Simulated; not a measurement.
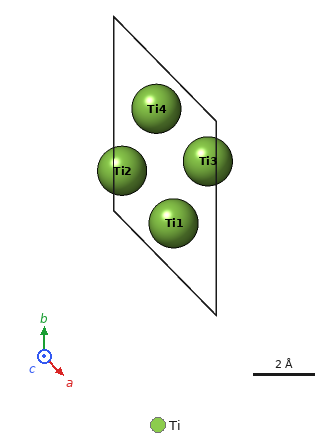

The structure (spheres-only view of the cell of the calculation, along the c axis; atoms are numbered from 1 in the order of the input).

Single-point calculation, with input and output: Ti

The run: single-point calculation of Ti (4 atoms in the cell). Method and program: DFT, LDA, plane waves, PAW, no spin polarisation.

The structure derives from a Materials Project entry. Figures and captions count atoms from 1; the log counts them from 0 in places.

What the program printed:
```
Warning: basis.ecutwfc = 250 eV is below the records' recommended 420 eV, and the density's cutoff is lower with it unless basis.ecutrho_ratio is high enough to keep the records' density cutoff: compare with a run at a higher cutoff
Engine: dft, x86_64-unknown-linux-gnu
Pseudopotentials: kind: paw
Pseudopotential: Ti, paw, valence charge 12, recommended cutoff 420 eV (normal), Ti.paw
Functional definition: SPW92
  exchange = slater_x
  correlation = pw_c
Crystal: 4 atoms, lattice volume = 62.179 Å³
Basis set: ecut = 250 eV, 567 PW (Γ)
Bands: 29, of which v1, the nominal top of the filled ones, is band 24 counted from 1 (23 counted from 0)
Symmetry: 4 space group operations
Space group: P-1 (ITA 2), of the structure as read, at distance tolerance 4.0e-5 Å
k-points: 400 of 798
Non-local potential: Ti, projectors of the file, l = 0: 3, l = 1: 2, l = 2: 3, l = 3: 1
PAW form: soft (Blöchl's): semilocal exchange-correlation on the pseudo side does not see the compensation charge
PAW frozen core: Ti, regenerated for the run's functional, and the local potential with it (the file was generated under x = pbe(κ = 0.804, μ = 0.2195149727645171), c = pbe(β = 0.06672455060314922))
PAW one-centre angular grid: Ti, 590 points (default); XC on 64 Gauss nodes
Initial density: superposition of atomic densities (chi_scale 0.1, normalization cell)
Initial wavefunctions: pseudopotential atomic-orbital guess
Functional: x = slater, c = lda
SCF iter   1: F=—  HF=-9798.129339 eV  |F-HF|=—  |Δ(HF+E_count)|=         —  Δρ=7.37e-2  dr2=2.91e0  ethr=3.10e-3  ⟨swp⟩=4.1  Hψ=44607  notcnv=0
preconditioner: auto → Kerker (q_TF=auto, 2.613 Å⁻¹)  [metal: Δε(μ)=0.002 eV  Ē_g=2.825 eV  σ=0.100 eV  W_gap=0.01  n_scr=18 (ndim 8)  ℏωp=18.8 eV  f_vac=0.000  D(μ)=4.04/eV (n_scr^D=44)]
SCF iter   2: F=—  HF=-9797.005052 eV  |F-HF|=—  |Δ(HF+E_count)|=    1.12e0  Δρ=2.71e-2  dr2=4.26e-1  ethr=3.10e-3  ⟨swp⟩=2.1  Hψ=24315  notcnv=0  defer=65
SCF iter   3: F=—  HF=-9796.904545 eV  |F-HF|=—  |Δ(HF+E_count)|=   1.01e-1  Δρ=5.57e-3  dr2=1.08e-2  ethr=8.87e-4  ⟨swp⟩=2.3  Hψ=21145  notcnv=0  defer=66
SCF iter   4: F=—  HF=-9796.911020 eV  |F-HF|=—  |Δ(HF+E_count)|=   6.48e-3  Δρ=8.47e-4  dr2=4.13e-4  ethr=2.25e-5  ⟨swp⟩=2.3  Hψ=21897  notcnv=0  defer=60
SCF iter   5: F=—  HF=-9796.910937 eV  |F-HF|=—  |Δ(HF+E_count)|=   8.32e-5  Δρ=1.30e-4  dr2=1.07e-5  ethr=8.60e-7  ⟨swp⟩=2.2  Hψ=15466  notcnv=0  defer=60
SCF iter   6: F=—  HF=-9796.910925 eV  |F-HF|=—  |Δ(HF+E_count)|=   1.14e-5  Δρ=2.10e-5  dr2=1.98e-7  ethr=2.23e-8  ⟨swp⟩=2.0  Hψ=14137  notcnv=0  defer=59
SCF iter   7: F=-9796.910925 eV  HF=-9796.910925 eV  |F-HF|=1.04e-8  |Δ(HF+E_count)|=   3.24e-8  Δρ=6.19e-6  dr2=2.25e-8  ethr=2.08e-10  ⟨swp⟩=4.7  Hψ=41072  notcnv=0
SCF 1 converged in 7 iterations: F = -9796.910925 eV  dr2 = 2.25e-8
  greatest PAW one-centre occupation: 1.024 electrons in one spin orbital (limit 2), on the Ti atom at site 3 (counted from 0), in its partial waves of l = 1
```

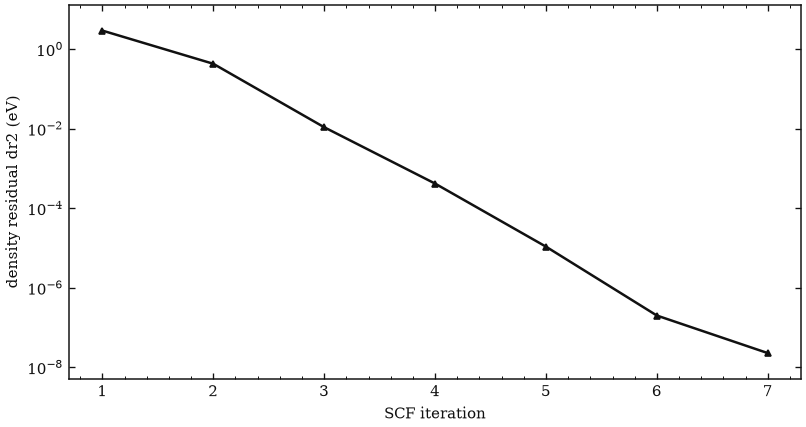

Convergence of the self-consistent field: density residual dr2 against the SCF iteration. The residual falls at every step.

```
SCF converged after 7 iterations
Free energy (F): -9796.910925 eV
Harris-Foulkes:  -9796.910925 eV  (|F-HF|=1.04e-8)
Internal energy: -9796.888070 eV  (E = F + TS)
E sigma→0 (E₀):  -9796.899498 eV
Entropy (-TS):   -0.022855 eV (-5.714 meV/atom)
Fermi energy:    14.751695 eV
--- Per-component energies (eV) ---
  E_band       = -552.526723
  E_kinetic    = 1114.484651
  E_local      = -3028.049741  (includes V_loc(G=0)·N_el)
  E_nonlocal   = 49.596064
  E_hartree    = 1256.443629
  E_xc         = -392.362569
  E_vxc        = -494.121154  (∫ρ·V_xc dr)
  E_paw        = -4003.069785  (= ΣΔE_a)
  E_vpaw       = -707.325057  (= ΣTr[D̂ρ^β])
  E_aug_tail   = 0.007623  (compensation charges beyond the density's cutoff)
  E_ewald      = -4795.241742
  E_core_change = 1.303801  (= ΣΔE_core)
  E_smearing   = -0.022855  (= −TS)
  E_closure    = 0.000000  (closes the sum)
  Σ components = -9796.910925   (vs F -9796.910925, Δ=0.00e0)
--- Forces (eV/Å), atoms counted from 1 ---
  atom   1  Ti    -0.00110100    -0.00553808     0.06145822
  atom   2  Ti    -0.00110100    -0.00553808     0.06145822
  atom   3  Ti     0.00110100     0.00553808    -0.06145822
  atom   4  Ti     0.00110100     0.00553808    -0.06145822
  max |Σ_I F_I| component: 1.73e-18 eV/Å
--- Stress (GPa, compression-positive) ---
        1.644563      -0.090176      -0.020920
       -0.090176       5.921533       0.806321
       -0.020920       0.806321      -1.623327
  P = ⅓ Tr σ = 1.9809 GPa (19.809 kbar)
--- Band table (eV; the first three rows and the last of 400) ---
  k-point 0: bands = ["-41.6241", "-41.4272", "-41.3946", "-41.3482", "-18.5529", "-18.3235", "-18.1996", "-18.1217", "-17.8275", "-17.7881", "-17.6707", "-17.6495", "-17.5915", "-17.5829", "-17.5284", "-17.4415", "8.5152", "11.9468", "12.3915", "12.4187", "12.7084", "14.5912", "14.8801", "15.4399", "15.5160", "15.6013", "15.7044", "15.9754", "16.1450"]
  k-point 1: bands = ["-41.6165", "-41.4249", "-41.3974", "-41.3486", "-18.5356", "-18.3209", "-18.1796", "-18.0953", "-17.8150", "-17.7771", "-17.6757", "-17.6714", "-17.6231", "-17.5937", "-17.5344", "-17.4589", "8.6812", "12.0080", "12.2400", "12.5058", "13.0440", "14.2688", "14.9216", "15.3144", "15.4715", "15.5996", "15.6978", "15.8012", "15.9893"]
  k-point 2: bands = ["-41.5931", "-41.4212", "-41.4034", "-41.3523", "-18.4761", "-18.3531", "-18.2066", "-18.0519", "-17.7891", "-17.7725", "-17.7109", "-17.6942", "-17.6813", "-17.6008", "-17.5475", "-17.4846", "9.1618", "12.1626", "12.1698", "12.7397", "13.5105", "13.8726", "14.7763", "14.8396", "15.0162", "15.4364", "15.7504", "15.8227", "15.9280"]
  k-point 399: bands = ["-41.5592", "-41.4768", "-41.3799", "-41.3719", "-18.4169", "-18.2571", "-18.0722", "-17.9815", "-17.8479", "-17.8194", "-17.7628", "-17.6979", "-17.6956", "-17.6214", "-17.5931", "-17.5063", "9.8033", "11.2596", "12.7808", "12.8870", "13.4454", "14.1092", "14.2122", "14.7460", "15.0721", "15.3740", "15.7082", "15.7207", "16.2898"]
```

This output came from the following input.

Input:
```yaml
crystal:
  lattice:
    - [5.6033802612, -7.0921e-06, -0.0038617975]
    - [-2.8016980598, 6.2647323604, -0.0210792107]
    - [-1.4020619322, -1.7127800254, 1.7785405494]
  atoms:
    - { symbol: Ti, position: [0.5834323106, 0.2500473082, 0.8337694073] }
    - { symbol: Ti, position: [0.0834323106, 0.2500473082, 0.8337694073] }
    - { symbol: Ti, position: [0.9165676894, 0.7499526918, 0.1662305927] }
    - { symbol: Ti, position: [0.4165676894, 0.7499526918, 0.1662305927] }
basis:
  ecutwfc: "250 eV"
kpoints:
  mp_grid: { grid: [7, 6, 19] }
hamiltonian:
  xc: lda
scf:
  occupations: { method: gaussian, width: 0.1 }
  initial_density: { chi_scale: 0.1 }
output:
  forces: true
  eigenvalues: true
  stress: true
```

Launched with:
```bash
dft run input.yaml --threads 4 --pin off --max-ram 8192MiB --backend cpu --events-out ev --progress --plain --runs-dir out
```

Key numbers:

| quantity | value |
| --- | --- |
| outcome | converged |
| space group (tolerance 0.01 Å) | C2/m (12) |
| electrons treated | 48 |
| free energy | −9796.9109 eV |
| Fermi energy | 14.752 eV |
| gap on the k-point mesh | none (metallic) |
| pressure | 1.98 GPa |
| largest force (length of the vector) | 0.062 eV/Å |
| hardware | 4 threads of Intel Xeon (Sapphire Rapids), 192 GiB of memory available, shared host |
| wall time | 5.4 s (CPU time 18 s) |
| peak memory | 0.58 GiB |

Notes:

Settings chosen away from the usual ones: scf.initial_density.chi_scale set to 0.1; basis.ecutwfc set to 250 eV (from 420). These settings are looser than, or depart from, a standard set-up, so the numbers are not reference values for this system. The program warns: the cutoff is below the recommended one.
